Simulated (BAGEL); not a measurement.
# C2H5F (SMILES CCF) at B3LYP/6-31G(d) (density fitting with qzvpp-jkfit, spherical functions)

Wanted: energy and gradient of C2H5F. 

The calculation is run with BAGEL 1.2.2.

**Experimental background.**

NIST CCCBDB quotes, for the gas: dipole moment 1.96 D.

The results are compared with them further down.

**1. The molecule**

C2H5F: 8 atoms, total charge 0, spin state singlet. SMILES: `CCF`. The coordinates come from a PBE0-D4/def2-TZVP relaxation.

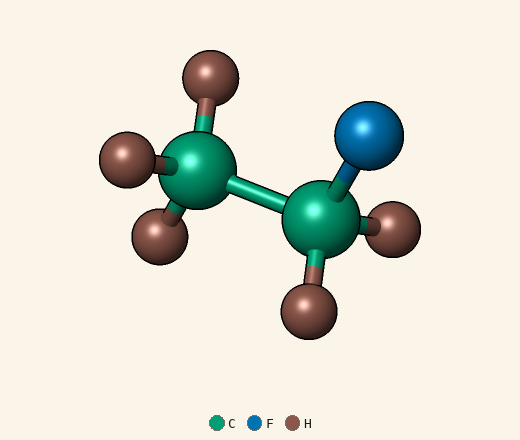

Viewed from a chosen angle; carbon teal, fluorine blue, hydrogen brown.

**2. Energy and gradient at B3LYP/6-31G(d) (density fitting with qzvpp-jkfit, spherical functions)**

input.json reads:

```json
{ "bagel" : [

{
  "title" : "molecule",
  "basis" : "6-31gs.json",
  "df_basis" : "qzvpp-jkfit",
  "geometry" : [
    { "atom" : "C", "xyz" : [    -0.81579477,     1.07128574,    -0.50002153 ] },
    { "atom" : "C", "xyz" : [     0.71507237,    -1.13213492,     0.43558187 ] },
    { "atom" : "F", "xyz" : [     3.14318146,    -0.35224495,     1.03273533 ] },
    { "atom" : "H", "xyz" : [    -2.72857555,     0.44862098,    -0.96867361 ] },
    { "atom" : "H", "xyz" : [     0.03514891,     1.88689154,    -2.19283820 ] },
    { "atom" : "H", "xyz" : [    -0.94542998,     2.53790219,     0.94448512 ] },
    { "atom" : "H", "xyz" : [     0.87683292,    -2.61065664,    -1.00117690 ] },
    { "atom" : "H", "xyz" : [    -0.10639158,    -1.95775627,     2.14446121 ] }
  ]
},

{
  "title" : "force",
  "method" : [
    { "title" : "ks", "xc_func" : "b3lyp" }
  ]
}

]}
```

The basis set 6-31G* is read from a file made from the Basis Set Exchange's data (not shown).

Launch:

```sh
$ BAGEL_NUM_THREADS=1 BAGEL input.json > input.out
```

What it wrote:

```text
* using 1 threads per process

  ===============================================================
  ===============================================================

  *** Geometry ***

  { "atom" : "C", "xyz" : [     -0.815795,      1.071286,     -0.500022 ] },
  { "atom" : "C", "xyz" : [      0.715072,     -1.132135,      0.435582 ] },
  { "atom" : "F", "xyz" : [      3.143181,     -0.352245,      1.032735 ] },
  { "atom" : "H", "xyz" : [     -2.728576,      0.448621,     -0.968674 ] },
  { "atom" : "H", "xyz" : [      0.035149,      1.886892,     -2.192838 ] },
  { "atom" : "H", "xyz" : [     -0.945430,      2.537902,      0.944485 ] },
  { "atom" : "H", "xyz" : [      0.876833,     -2.610657,     -1.001177 ] },
  { "atom" : "H", "xyz" : [     -0.106392,     -1.957756,      2.144461 ] },

  Number of auxiliary basis functions:      317

  Since a DF basis is specified, we compute 2- and 3-index integrals:
    o Being stored without compression. Storage requirement is 0.007 GB

  Number of basis functions:       52
  Number of electrons      :       26

    * METHOD: MOLECULE                             0.08

  The gradients will be computed analytically.

  *** Kohn-Sham DFT ***

    * Removing 13974 points whose weight is below 1.00e-10
    * Grid points: 105274

  === Nuclear Repulsion ===
    79.4159691696

       - DIIS with orbital gradients will be used.

  === KS iteration (b3lyp / 6-31gs.json) ===
      0       -157.32447661          0.18180145           0.18
      1       -138.00478644          0.16275272           0.17
      2       -142.71861321          0.27152974           0.17
      3       -157.47380947          0.20182403           0.17
      4       -170.44884741          0.18398620           0.17
      5       -167.27115977          0.17708919           0.17
      6       -170.29031356          0.19279868           0.17
      7       -126.83809753          0.24217925           0.17
      8       -177.37607542          0.08030725           0.17
      9       -178.87066606          0.02944209           0.17
     10       -178.95769579          0.02182175           0.17
     11       -179.04348686          0.00675995           0.18
     12       -179.04768107          0.00536636           0.17
     13       -179.05362329          0.00049384           0.17
     14       -179.05366690          0.00005902           0.17
     15       -179.05366746          0.00000929           0.17
     16       -179.05366748          0.00000260           0.18
     17       -179.05366748          0.00000067           0.18
     18       -179.05366749          0.00000021           0.18
     19       -179.05366749          0.00000008           0.18
     20       -179.05366749          0.00000002           0.17
     21       -179.05366749          0.00000000           0.17
    * SCF iteration converged.

    * Permanent dipole moment:
           (    0.634490,     0.127466,     0.171879) a.u.

  * Nuclear energy gradient

    o Atom   0
        x          0.0034846249
        y         -0.0021534599
        z          0.0015913747
    o Atom   1
        x         -0.0025805400
        y          0.0046767869
        z         -0.0018173404
    o Atom   2
        x         -0.0059239405
        y         -0.0028051655
        z         -0.0012512939
    o Atom   3
        x          0.0024244487
        y         -0.0001094664
        z          0.0007797494
    o Atom   4
        x         -0.0009893098
        y         -0.0011757670
        z          0.0016439539
    o Atom   5
        x         -0.0000532509
        y         -0.0018254879
        z         -0.0013899470
    o Atom   6
        x          0.0014202844
        y          0.0019698663
        z          0.0015040861
    o Atom   7
        x          0.0022150639
        y          0.0014394018
        z         -0.0010543524
  * Gradient computed with                              2.19

    * METHOD: FORCE                                6.41

  ===============================================================
```

Run time: 6.9 s. Hardware: 1 thread of Arm Neoverse V1, shared host; peak memory 0.63 GiB.

**3. Results**

Level: B3LYP/6-31G* (density fitting with qzvpp-jkfit, spherical functions).

| quantity | value |
| --- | --- |
| total energy | -179.05367 Eh |
| dipole moment | 1.70 D |
| largest force on an atom | 0.343 eV/Å |

What this shows: The largest force is 0.34 eV/Å: the shape isn't a stationary point for this species at this level. The measured dipole moment is 1.96 D (NIST CCCBDB); the computed value is 0.26 D (13 %) too low.
